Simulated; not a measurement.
# Cl_O in HfO₂ by r²SCAN and HSE06

Cl on an O site (Cl_O) in HfO₂ (P2₁/c), in a supercell of 96 atoms, run with r²SCAN and with HSE06, both on r²SCAN geometries, the first with 2 × 2 × 2 k-points, the second with the zone centre alone. Chemical potentials are those of the pure elements in each functional. For O that is the O-rich limit. Other conditions shift all charge states alike, by an amount that depends on the compounds of Cl too. Each panel has its own valence edge at zero. The table lists the levels that lie inside the gap in both.

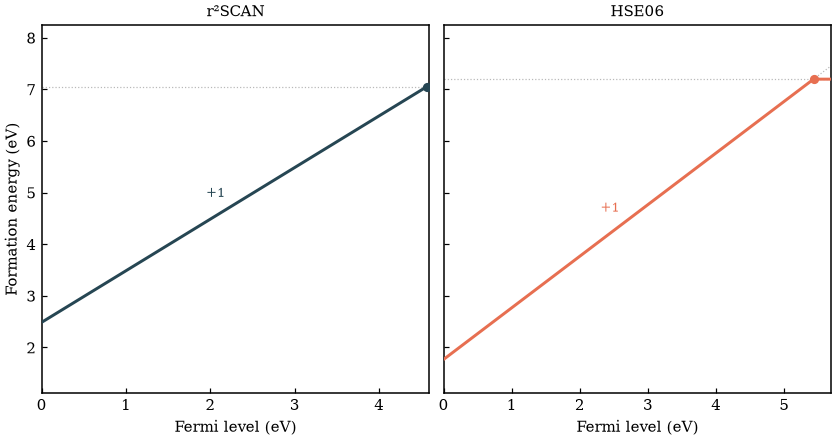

| level above the valence edge (eV) | r²SCAN | HSE06 |
| --- | --- | --- |
| ε(+1/0) | 4.56 | 5.43 |
| gap | 4.60 | 5.69 |

The gap opens from 4.60 eV in r²SCAN to 5.69 eV in HSE06. Through the gap the lowest state goes +1 → 0 in both. ε(+1/0) moves up by 0.87 eV, counted from each one's valence edge. The k-points differ too, so differences of a tenth of an eV needn't come from the functional. Charge states from +1 to 0 were run. Levels within about 0.2 eV of a band edge can't be told from shallow ones in a cell of 96 atoms. Dotted lines continue the other charge states.

Values given without a source come from calculations.

Measured cost of this study's runs, whether or not they are used above, on shared hosts:

| run | level | formula | atoms | charge | k-mesh | cutoff | hardware | runs | wall time |
| --- | --- | --- | --- | --- | --- | --- | --- | --- | --- |
| cell relaxation | r2SCAN | HfO2 | 12 | 0 | 6×6×6 | 500 eV | 1 × NVIDIA GB200 with 32 threads of Arm Neoverse V2 | 1 | 7.1 s |
| relaxation of atoms | r2SCAN | HfO2; Hf32ClO63 | 24 to 96 | 0 to +1 | 1×1×1 to 1×2×2 | 500 eV | 1 × NVIDIA GB200 with 32 threads of Arm Neoverse V2 | 4 | 2.3 to 7.7 s each |
| SCF | r2SCAN | HfO2 | 12 to 96 | 0 | 1×1×1 to 6×6×6 | 500 eV | 1 × NVIDIA GB200 with 32 threads of Arm Neoverse V2 | 2 | 2.5 to 2.6 s each |
| relaxation of atoms | r2SCAN, spin-polarised | Hf32ClO63 | 96 | 0 | 1×1×1 | 500 eV | 1 × NVIDIA GB200 with 32 threads of Arm Neoverse V2 | 1 | 12 s |
| SCF and fields at the nuclei, from a saved state | r2SCAN, spin-polarised | Hf32ClO63 | 96 | 0 | 2×2×2 | 500 eV | 1 × NVIDIA GB200 with 32 threads of Arm Neoverse V2 | 1 | 16 s |
| SCF, from a saved state | r2SCAN | Hf32ClO63 | 96 | +1 | 2×2×2 | 500 eV | 1 × NVIDIA GB200 with 32 threads of Arm Neoverse V2 | 1 | 6 s |
| SCF and bands | r2SCAN | HfO2 | 24 | 0 | 2×4×4 | 500 eV | 1 × NVIDIA GB200 with 32 threads of Arm Neoverse V2 | 1 | 7 s |
| place-levels (post-processing) | r2SCAN | Hf32ClO63 | 96 | 0 | – | – | 32 threads of Arm Neoverse V2 | 1 | 0.14 s |
| SCF and fields at the nuclei | HSE06, spin-polarised | Hf32ClO63 | 96 | 0 | 1×1×1 | 420 eV | 1 × NVIDIA GB200 with 32 threads of Arm Neoverse V2 | 1 | 26 s |
| SCF | HSE06 | Hf32ClO63 | 96 | +1 | 1×1×1 | 420 eV | 1 × NVIDIA GB200 with 32 threads of Arm Neoverse V2 | 1 | 9.9 s |
| SCF and bands | HSE06 | HfO2 | 12 | 0 | 2×2×2 | 420 eV | 1 × NVIDIA GB200 with 32 threads of Arm Neoverse V2 | 1 | 2 min |
| place-levels (post-processing) | HSE06 | Hf32ClO63 | 96 | 0 | – | – | 32 threads of Arm Neoverse V2 | 1 | 0.13 s |

Each time is that of one step. Some steps read the files of earlier runs, which need not all be listed here.
